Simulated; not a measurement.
Single-point calculation, with input and output: ZnIr

ZnIr (P-6m2, 2 atoms in the cell), computed with DFT LDA, scalar-relativistic, plane waves, PAW, no spin polarisation.

The structure derives from a Materials Project entry.

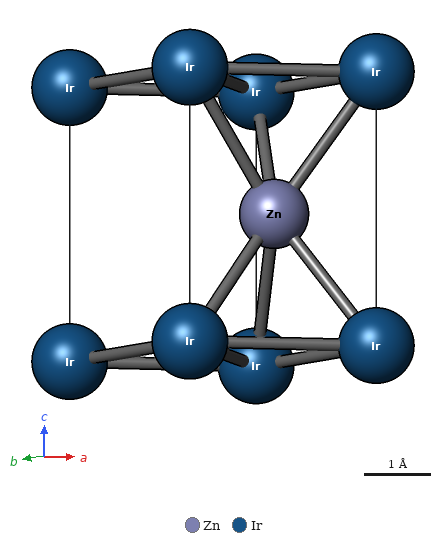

Figure 1. The input geometry (ball-and-stick view of the cell of the calculation, seen at an oblique angle).

### Input
```yaml
crystal:
  lattice:
    - [2.8789, 0.0, 0.0]
    - [-1.43945, 2.493200535, 0.0]
    - [0.0, 0.0, 4.2152]
  atoms:
    - { symbol: Zn, position: [0.6666666667, 0.3333333333, 0.5] }
    - { symbol: Ir, position: [0.0, 0.0, 0.0] }
basis:
  ecutwfc: 520.0
kpoints:
  mp_grid: { grid: [18, 18, 12] }
hamiltonian:
  xc: lda
scf:
  occupations: { method: gaussian, width: 0.15 }
output:
  forces: true
  stress: true
  eigenvalues: true
```

Launch command:
```bash
dft run input.yaml --threads 1 --pin off --max-ram 2048MiB --backend cpu --events-out ev --progress --plain --runs-dir out
```

### Output
```
Engine: dft, aarch64-unknown-linux-gnu
Pseudopotentials: kind: paw
Pseudopotential: Zn, paw, valence charge 12, recommended cutoff 420 eV (normal), Zn.paw
Pseudopotential: Ir, paw, valence charge 17, recommended cutoff 420 eV (normal), Ir.paw
Functional definition: SPW92
  exchange = slater_x
  correlation = pw_c
Crystal: 2 atoms, lattice volume = 30.255 Å³
Basis set: ecut = 520 eV, 819 PW (Γ)
Bands: 19, of which v1, the nominal top of the filled ones, is band 15 counted from 1 (14 counted from 0)
Symmetry: 12 space group operations
Space group: P-6m2 (ITA 187), of the structure as read, at distance tolerance 3.1e-5 Å
k-points: 259 of 3888 (time reversal used)
Non-local potential: Zn, projectors of the file, l = 0: 2, l = 1: 2, l = 2: 3, l = 3: 1
Non-local potential: Ir, projectors of the file, l = 0: 3, l = 1: 2, l = 2: 2, l = 3: 1
PAW form: soft (Blöchl's): semilocal exchange-correlation on the pseudo side does not see the compensation charge
PAW frozen core: Zn, regenerated for the run's functional, and the local potential with it (the file was generated under x = pbe(κ = 0.804, μ = 0.2195149727645171), c = pbe(β = 0.06672455060314922))
PAW frozen core: Ir, regenerated for the run's functional, and the local potential with it (the file was generated under x = pbe(κ = 0.804, μ = 0.2195149727645171), c = pbe(β = 0.06672455060314922))
PAW one-centre angular grid: Zn, 590 points (default); XC on 64 Gauss nodes
PAW one-centre angular grid: Ir, 590 points (default); XC on 64 Gauss nodes
Initial density: superposition of atomic densities (neutral atoms: chi_scale 0, normalization atom), corrected by the library's trained network
Initial wavefunctions: pseudopotential atomic-orbital guess
Functional: x = slater, c = lda
SCF iter   1: F=—  HF=-14909.721012 eV  |F-HF|=—  |Δ(HF+E_count)|=         —  Δρ=6.69e-3  dr2=1.32e-2  ethr=1.77e-3  ⟨swp⟩=4.9  Hψ=21119  notcnv=0
preconditioner: auto → none  [metal: Δε(μ)=0.008 eV  Ē_g=10.901 eV  σ=0.150 eV  W_gap=0.03  n_scr=8 (ndim 8)  ℏωp=30.9 eV  f_vac=0.000  D(μ)=1.28/eV (n_scr^D=8)  sad-step TF]
SCF iter   2: F=—  HF=-14909.720571 eV  |F-HF|=—  |Δ(HF+E_count)|=   4.41e-4  Δρ=4.08e-3  dr2=8.45e-3  ethr=4.54e-5  ⟨swp⟩=2.5  Hψ=9972  notcnv=0
SCF iter   3: F=—  HF=-14909.719159 eV  |F-HF|=—  |Δ(HF+E_count)|=   1.41e-3  Δρ=1.51e-3  dr2=3.71e-4  ethr=2.91e-5  ⟨swp⟩=2.3  Hψ=6714  notcnv=0
SCF iter   4: F=—  HF=-14909.718996 eV  |F-HF|=—  |Δ(HF+E_count)|=   1.63e-4  Δρ=1.90e-4  dr2=4.73e-6  ethr=1.28e-6  ⟨swp⟩=2.0  Hψ=6999  notcnv=0
SCF iter   5: F=—  HF=-14909.718997 eV  |F-HF|=—  |Δ(HF+E_count)|=   6.20e-7  Δρ=5.12e-5  dr2=3.05e-7  ethr=1.63e-8  ⟨swp⟩=2.4  Hψ=8498  notcnv=0
SCF iter   6: F=-14909.718997 eV  HF=-14909.718997 eV  |F-HF|=4.77e-9  |Δ(HF+E_count)|=   8.15e-8  Δρ=8.29e-6  dr2=1.09e-8  ethr=3.45e-10  ⟨swp⟩=6.5  Hψ=20972  notcnv=0
SCF 1 converged in 6 iterations: F = -14909.718997 eV  dr2 = 1.09e-8
  greatest PAW one-centre occupation: 1.000 electrons in one spin orbital (limit 2), on the Ir atom at site 1 (counted from 0), in its partial waves of l = 0
```

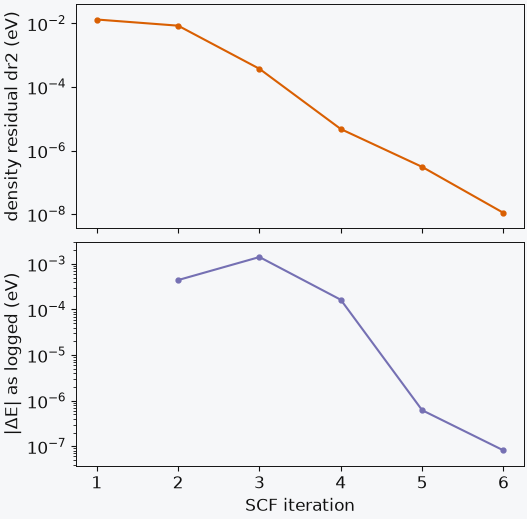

Figure 2. Convergence of the self-consistent field: density residual dr2 and size of the energy change against the SCF iteration. The residual falls at every step.

```
SCF converged after 6 iterations
Free energy (F): -14909.718997 eV
Harris-Foulkes:  -14909.718997 eV  (|F-HF|=4.77e-9)
Internal energy: -14909.705039 eV  (E = F + TS)
E sigma→0 (E₀):  -14909.712018 eV
Entropy (-TS):   -0.013959 eV (-6.979 meV/atom)
Fermi energy:    16.280731 eV
--- Per-component energies (eV) ---
  E_band       = -103.516032
  E_kinetic    = 752.667322
  E_local      = -2779.716224  (includes V_loc(G=0)·N_el)
  E_nonlocal   = 695.003109
  E_hartree    = 1107.102497
  E_xc         = -400.895462
  E_vxc        = -352.013667  (∫ρ·V_xc dr)
  E_paw        = -10707.873651  (= ΣΔE_a)
  E_vpaw       = -633.657900  (= ΣTr[D̂ρ^β])
  E_aug_tail   = -0.000009  (compensation charges beyond the density's cutoff)
  E_ewald      = -3577.961365
  E_core_change = 1.968743  (= ΣΔE_core)
  E_smearing   = -0.013959  (= −TS)
  E_closure    = 0.000000  (closes the sum)
  Σ components = -14909.718997   (vs F -14909.718997, Δ=0.00e0)
--- Forces (eV/Å), atoms counted from 1 ---
  atom   1  Zn     0.00000000     0.00000000     0.00000000
  atom   2  Ir    -0.00000000    -0.00000000    -0.00000000
  max |Σ_I F_I| component: 1.57e-16 eV/Å
--- Stress (GPa, compression-positive) ---
      -23.842897       0.000000      -0.000000
       -0.000000     -23.842897       0.000000
       -0.000000       0.000000     -21.298752
  P = ⅓ Tr σ = -22.9948 GPa (-229.948 kbar)
--- Band table (eV; the first three rows and the last of 259) ---
  k-point 0: bands = ["-75.4735", "-32.1856", "-32.1856", "-32.0829", "6.5576", "8.8761", "9.4274", "9.4274", "9.7031", "9.7031", "11.9343", "14.0057", "14.0057", "16.0911", "16.1946", "16.1946", "21.6048", "30.5869", "31.5133"]
  k-point 1: bands = ["-75.4735", "-32.1856", "-32.1856", "-32.0831", "6.6306", "8.8846", "9.4240", "9.4240", "9.7025", "9.7025", "11.8723", "14.0153", "14.0153", "15.7816", "16.1891", "16.1891", "22.0552", "30.5900", "31.5261"]
  k-point 2: bands = ["-75.4735", "-32.1856", "-32.1856", "-32.0836", "6.8471", "8.9074", "9.4153", "9.4153", "9.7003", "9.7003", "11.6720", "14.0419", "14.0419", "15.1054", "16.1735", "16.1735", "23.1664", "30.6017", "31.5341"]
  k-point 258: bands = ["-75.4521", "-32.4135", "-32.4113", "-32.0364", "9.1838", "9.3660", "9.4482", "9.4486", "9.4524", "12.6368", "12.8489", "13.1761", "13.8410", "15.5530", "17.6856", "21.1313", "21.3030", "21.6196", "22.1070"]
```

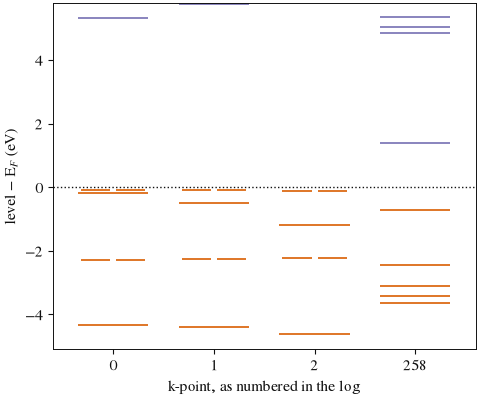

Figure 3. Kohn–Sham levels near the Fermi level (dotted) at the few k-points that the log prints; levels within 0.02 eV of each other stand side by side. The system is metallic on the full mesh.

### Results in brief

| quantity | value |
| --- | --- |
| outcome | converged |
| space group (tolerance 0.01 Å) | P-6m2 (187) |
| electrons treated | 29 |
| free energy | −14909.7190 eV |
| Fermi energy | 16.281 eV |
| gap on the k-point mesh | none (metallic) |
| pressure | −22.99 GPa |
| largest force (length of the vector) | under 0.001 eV/Å |
| hardware | 1 thread of Arm Neoverse V1, 24 GiB of memory available, shared host |
| wall time | 15 s |
| peak memory | 0.47 GiB |

Spin–orbit coupling is left out, which matters for Ir. The cell is under a tension of 23 GPa at this level, so it is not at its equilibrium volume.
